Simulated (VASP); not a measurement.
# Sb: geometry relaxation (part 1 of 2)

The run: geometry relaxation of Sb (2 atoms in the cell). Method and program: Kohn-Sham DFT of a periodic cell, LDA, VASP PAW LDA potentials, recommended, no spin polarisation (VASP 6.6.1).

The structure derives from an entry of the Crystallography Open Database.

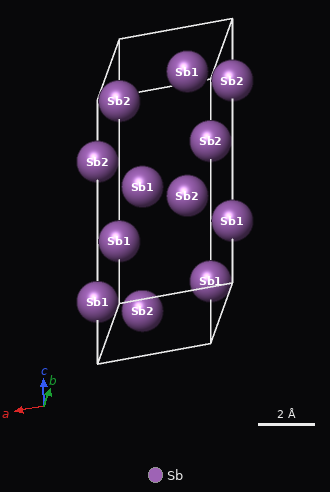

**Figure 1.** The input geometry (spheres-only view of the cell 3 times as large as that of the calculation, set on its symmetry axes, seen at an oblique angle; atoms are numbered from 1 in the order of the input). An atom can appear more than once, as a periodic image.

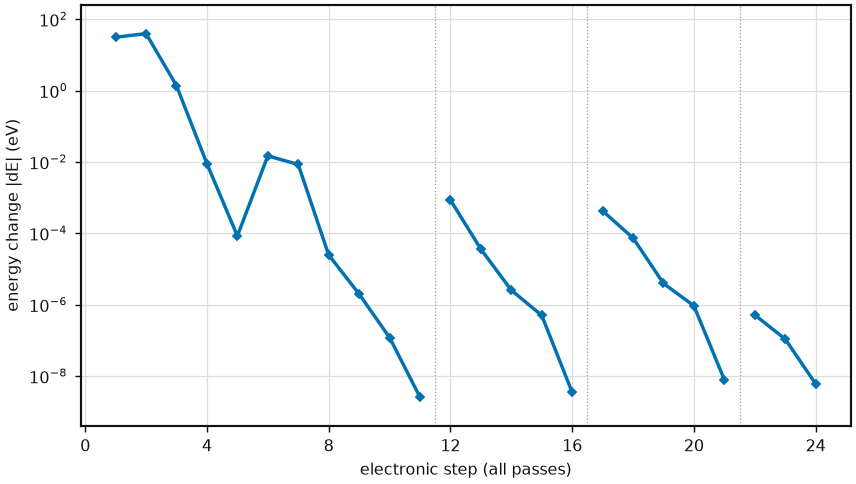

**Figure 2.** Convergence of the self-consistent field: energy change |dE| against the electronic step. Each stretch between dotted lines is the SCF of one geometry step of a relaxation. The 4 ionic steps take 3 to 11 electronic steps each. The density is held fixed in the first few steps, and dE rises again when its update begins.

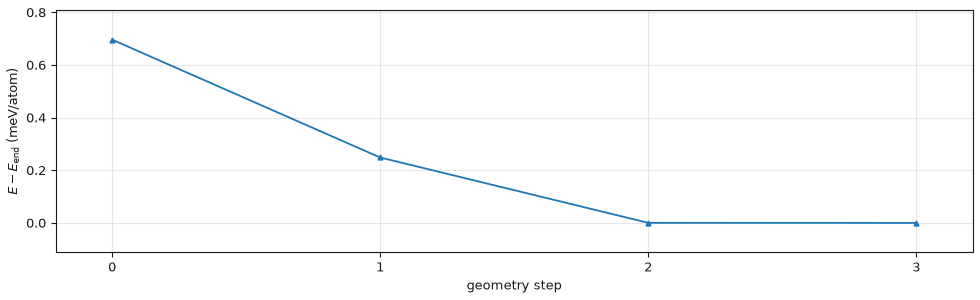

**Figure 3.** Progress of the relaxation, step by step (steps are counted from 0). After 3 geometry steps the energy has fallen by 0.7 meV per atom. The largest force component goes from 0.11 to 0.00027 eV/Å. The largest moves, 0.012 Å, are those of Sb1 and Sb2. The lattice vectors keep their values. Distances before and after: Sb1–Sb2 2.922 → 2.910 Å. The space group stays R-3m (No. 166). (Atoms are counted from 1 in the order of the input.)

The input and output of the run follow.

## INCAR
```
PREC     = Accurate       # precision mode
ENCUT    = 350            # plane-wave cutoff, eV
EDIFF    = 1E-7           # SCF threshold, eV
ISMEAR   = 0              # smearing method
SIGMA    = 0.02           # smearing width, eV
LREAL    = F              # projectors in reciprocal space
LASPH    = T              # aspherical terms in the spheres
NELM     = 100            # most SCF steps
ALGO     = Normal         # electronic algorithm
ISIF     = 2              # what is computed and relaxed
LWAVE    = F              # write WAVECAR
LCHARG   = F              # write CHGCAR
IBRION   = 2              # ionic algorithm
NSW      = 80             # ionic steps
EDIFFG   = -0.002         # ionic threshold
```

## KPOINTS
```
regular mesh
0
Gamma
  6 6 6
```

## POSCAR
```
Sb                                      
1.0
    2.1633322384      1.2490004503      3.7057206597
   -2.1633322384      1.2490004503      3.7057206597
    0.0000000000     -2.4980009007      3.7057206597
  Sb            
     2
Direct
     0.2348659560064874    0.2348659560064874    0.2348659560064874
     0.7651340439935126    0.7651340439935126    0.7651340439935126
```

Launched with:
```bash
cat potpaw_LDA.64/Sb/POTCAR > POTCAR
mpirun -np 1 vasp_std > vasp.out
```

## OSZICAR
```
N       E                     dE             d eps       ncg     rms          rms(c)
DAV:   1     0.313578751264E+02    0.31358E+02   -0.29241E+03   576   0.634E+02
DAV:   2    -0.827397567936E+01   -0.39632E+02   -0.38693E+02   850   0.113E+02
DAV:   3    -0.964983704203E+01   -0.13759E+01   -0.13689E+01   676   0.254E+01
DAV:   4    -0.965882179060E+01   -0.89847E-02   -0.89819E-02   713   0.262E+00
DAV:   5    -0.965890621533E+01   -0.84425E-04   -0.84425E-04   678   0.239E-01    0.313E+00
DAV:   6    -0.964408933597E+01    0.14817E-01   -0.32016E-03   633   0.367E-01    0.186E+00
DAV:   7    -0.963557543236E+01    0.85139E-02   -0.72358E-03   586   0.555E-01    0.551E-02
DAV:   8    -0.963560026707E+01   -0.24835E-04   -0.14933E-04   668   0.105E-01    0.116E-02
DAV:   9    -0.963560226074E+01   -0.19937E-05   -0.38445E-06   682   0.158E-02    0.417E-03
DAV:  10    -0.963560214050E+01    0.12024E-06   -0.55341E-07   659   0.449E-03    0.194E-03
DAV:  11    -0.963560213793E+01    0.25686E-08   -0.19193E-08   334   0.103E-03
   1 F= -.96356021E+01 E0= -.96354099E+01  d E =-.963560E+01
       N       E                     dE             d eps       ncg     rms          rms(c)
DAV:   1    -0.963646456413E+01   -0.86242E-03   -0.18328E-02   645   0.864E-01    0.368E-02
DAV:   2    -0.963650057543E+01   -0.36011E-04   -0.48540E-04   643   0.184E-01    0.105E-02
DAV:   3    -0.963649802104E+01    0.25544E-05   -0.77911E-06   667   0.230E-02    0.526E-03
DAV:   4    -0.963649751961E+01    0.50144E-06   -0.14900E-06   643   0.704E-03    0.192E-03
DAV:   5    -0.963649752312E+01   -0.35170E-08   -0.34079E-08   322   0.159E-03
   2 F= -.96364975E+01 E0= -.96363052E+01  d E =-.895385E-03
       N       E                     dE             d eps       ncg     rms          rms(c)
DAV:   1    -0.963692492380E+01   -0.42740E-03   -0.38050E-02   645   0.125E+00    0.541E-02
DAV:   2    -0.963699892354E+01   -0.74000E-04   -0.10372E-03   641   0.267E-01    0.135E-02
DAV:   3    -0.963699496726E+01    0.39563E-05   -0.16468E-05   674   0.339E-02    0.692E-03
DAV:   4    -0.963699403542E+01    0.93184E-06   -0.28645E-06   667   0.100E-02    0.238E-03
DAV:   5    -0.963699404331E+01   -0.78903E-08   -0.10918E-07   345   0.278E-03
   3 F= -.96369940E+01 E0= -.96368346E+01  d E =-.139191E-02
       N       E                     dE             d eps       ncg     rms          rms(c)
DAV:   1    -0.963699455137E+01   -0.51595E-06   -0.58250E-05   628   0.490E-02    0.209E-03
DAV:   2    -0.963699466011E+01   -0.10874E-06   -0.16309E-06   649   0.105E-02    0.557E-04
DAV:   3    -0.963699465405E+01    0.60610E-08   -0.23923E-08   312   0.134E-03
   4 F= -.96369947E+01 E0= -.96368347E+01  d E =-.139252E-02
```

## Parts of OUTCAR
```
PREC = Accurate
   ENCUT = 350
   EDIFF = 1E-7
   ISMEAR = 0
   LREAL = F
   LASPH = T
   NELM = 100
   ISIF = 2
   IBRION = 2
   NSW = 80
   EDIFFG = -0.002

 ion  position               nearest neighbor table
   1  0.235  0.235  0.235-   2 2.92   2 2.92   2 2.92   2 3.32   2 3.32   2 3.32
   2  0.765  0.765  0.765-   1 2.92   1 2.92   1 2.92   1 3.32   1 3.32   1 3.32

  LATTYP: Found a trigonal (rhomboedric) cell.
 ALAT       =     4.4690462189
 COS(alpha) =     0.5313520216

  Lattice vectors:

 A1 = (   2.1633322384,   1.2490004503,   3.7057206597)
 A2 = (  -2.1633322384,   1.2490004503,   3.7057206597)
 A3 = (   0.0000000000,  -2.4980009007,   3.7057206597)

Analysis of symmetry for initial positions (statically):
=====================================================================
 Subroutine PRICEL returns:
 Original cell was already a primitive cell.

 Routine SETGRP: Setting up the symmetry group for a
 trigonal (rhombohedral) supercell.

 Subroutine GETGRP returns: Found 12 space group operations
 (whereof 12 operations were pure point group operations)
 out of a pool of 12 trial point group operations.

The static configuration has the point symmetry D_3d.

Analysis of symmetry for dynamics (positions and initial velocities):
=====================================================================
 Subroutine PRICEL returns:
 Original cell was already a primitive cell.

 Routine SETGRP: Setting up the symmetry group for a
 trigonal (rhombohedral) supercell.

 Subroutine GETGRP returns: Found 12 space group operations
 (whereof 12 operations were pure point group operations)
 out of a pool of 12 trial point group operations.

The dynamic configuration has the point symmetry D_3d.

 Subroutine INISYM returns: Found 12 space group operations
 (whereof 12 operations are pure point group operations),
 and found     1 'primitive' translations

----------------------------------------------------------------------------------------

                                     Primitive cell

  volume of cell :      60.0772

  direct lattice vectors                    reciprocal lattice vectors
     2.163332238  1.249000450  3.705720660     0.231124924  0.133440037  0.089951015
    -2.163332238  1.249000450  3.705720660    -0.231124924  0.133440037  0.089951015
     0.000000000 -2.498000901  3.705720660     0.000000000 -0.266880075  0.089951015

  length of vectors
     4.469046219  4.469046219  4.469046219     0.281631247  0.281631247  0.281631247

  position of ions in fractional coordinates (direct lattice)
     0.234865956  0.234865956  0.234865956
     0.765134044  0.765134044  0.765134044

  ion indices of the primitive-cell ions
   primitive index   ion index
                 1           1
                 2           2

----------------------------------------------------------------------------------------

 KPOINTS: regular mesh

Automatic generation of k-mesh.
 Grid dimensions read from file:
 generate k-points for:    6    6    6

 Generating k-lattice:

  Cartesian coordinates                     Fractional coordinates (reciprocal lattice)
     0.038520821  0.022240006  0.014991836     0.166666667  0.000000000  0.000000000
    -0.038520821  0.022240006  0.014991836     0.000000000  0.166666667  0.000000000
     0.000000000 -0.044480012  0.014991836    -0.000000000 -0.000000000  0.166666667

  Length of vectors
     0.046938541  0.046938541  0.046938541

  Shift w.r.t. Gamma in fractional coordinates (k-lattice)
     0.000000000  0.000000000  0.000000000

 Subroutine IBZKPT returns following result:
 ===========================================

 Found     32 irreducible k-points:

 Following reciprocal coordinates:
            Coordinates               Weight
  0.000000  0.000000  0.000000      1.000000
  0.166667 -0.000000  0.000000      6.000000
  0.333333  0.000000 -0.000000      6.000000
  0.500000 -0.000000 -0.000000      3.000000
  0.166667  0.166667  0.000000      6.000000
  0.333333  0.166667 -0.000000     12.000000
  0.500000  0.166667  0.000000     12.000000
 -0.333333  0.166667  0.000000     12.000000
 -0.166667  0.166667  0.000000      6.000000
  0.333333  0.333333 -0.000000      6.000000
  0.500000  0.333333 -0.000000     12.000000
 -0.333333  0.333333  0.000000      6.000000
  0.500000  0.500000 -0.000000      3.000000
  0.166667  0.166667  0.166667      2.000000
  0.333333  0.166667  0.166667      6.000000
  0.500000  0.166667  0.166667      6.000000
 -0.333333  0.166667  0.166667      6.000000
 -0.166667  0.166667  0.166667      6.000000
  0.333333  0.333333  0.166667      6.000000
  0.500000  0.333333  0.166667     12.000000
 -0.333333  0.333333  0.166667     12.000000
 -0.166667  0.333333  0.166667     12.000000
  0.500000  0.500000  0.166667      6.000000
 -0.333333  0.500000  0.166667     12.000000
 [... further k-points ...]
   k-points           NKPTS =     32   k-points in BZ     NKDIM =     32   number of bands    NBANDS=      9
   number of dos      NEDOS =    301   number of ions     NIONS =      2
   total plane-waves  NPLWV =  21952
   dimension x,y,z NGX =    28 NGY =   28 NGZ =   28
   dimension x,y,z NGXF=    56 NGYF=   56 NGZF=   56
   ions per type =               2
   NGX,Y,Z   is equivalent  to a cutoff of  10.42, 10.42, 10.42 a.u.
   NGXF,Y,Z  is equivalent  to a cutoff of  20.83, 20.83, 20.83 a.u.
 SYSTEM =  unknown system
   PREC   = accura    normal or accurate (medium, high low for compatibility)
   ISTART =      0    job   : 0-new  1-cont  2-samecut
   ICHARG =      2    charge: 1-file 2-atom 10-const
   ISPIN  =      1    spin polarized calculation?
   LNONCOLLINEAR =      F non collinear calculations
   LSORBIT =      F    spin-orbit coupling
   LASPH  =      T    aspherical Exc in radial PAW
   ENCUT  =  350.0 eV  25.72 Ry    5.07 a.u.   6.82  6.82  6.82*2*pi/ulx,y,z
   NELM   =    100;   NELMIN=  2; NELMDL= -5     # of ELM steps
   EDIFF  = 0.1E-06   stopping-criterion for ELM
   LREAL  =      F    real-space projection
   EDIFFG = -.2E-02   stopping-criterion for IOM
   NSW    =     80    number of steps for IOM
   IBRION =      2    ionic relax: 0-MD 1-quasi-New 2-CG
   NFREE  =      1    steps in history (QN), initial steepest desc. (CG)
   ISIF   =      2    stress and relaxation
   ISYM   =      2    0-nonsym 1-usesym 2-fastsym
   POTIM  = 0.5000    time-step for ionic-motion
   TEBEG  =    0.0;   TEEND  =   0.0 temperature during run
   PSTRESS=    0.0 pullay stress
   NELECT =      10.0000    total number of electrons
   NUPDOWN=      -1.0000    fix difference up-down
   EMIN   =  10.00;   EMAX   =-10.00  energy-range for DOS
   EFERMI =   0.00;   METHOD = LEGACY
   ISMEAR =     0;   SIGMA  =   0.02  broadening in eV -4-tet -1-fermi 0-gaus
   EFERMI_NEDOS =   21; number of points for ismear=-14 and -15
   IALGO  =     38    algorithm
   IMIX   =      4    mixing-type and parameters
     AMIX     =   0.40;   BMIX     =  1.00
     AMIX_MAG =   1.60;   BMIX_MAG =  1.00
  volume/ion in A,a.u.               =      30.04       202.71
  Fermi-wavevector in a.u.,A,eV,Ry     =   0.900544  1.701781 11.034045  0.810979
  Thomas-Fermi vector in A             =   2.023515
   LORBIT       =      0    0 simple, 1 ext, 2 COOP (PROOUT), +10 PAW based schemes
   GGA     = CA    functional components
   LHFCALC =     F    Hartree Fock is set to
   AEXX    =    0.0000 exact exchange contribution
   IVDW    =     0    specifies the selected vdW correction
   LEPSILON=     F    determine dielectric tensor
   LRPA    =     F    only Hartree local field effects (RPA)
 conjugate gradient relaxation of ions
 non-spin polarized calculation
 Gauss-broadening in eV      SIGMA  =   0.02
  energy-cutoff  :      350.00
  volume of cell :       60.08
 maximum number of plane-waves:       920
   NGX = 13   NGY = 13   NGZ = 13

--------------------------------------- Ionic step        1  -------------------------------------------

 number of electron      10.0000000 magnetization

 number of electron       9.9999999 magnetization

 Free energy of the ion-electron system (eV)
  ---------------------------------------------------
  ext. energy  EPLUGINS =         0.00000000
  ---------------------------------------------------
  free energy    TOTEN  =        -9.63560214 eV

  energy without entropy =       -9.63521767  energy(sigma->0) =       -9.63540990
```

Time and hardware: the LDA relaxation behind this (2 atoms in its input) needed 16 s of wall time on one MPI rank of Intel Xeon Platinum 8488C (Sapphire Rapids). The host was shared, so the time is rough.
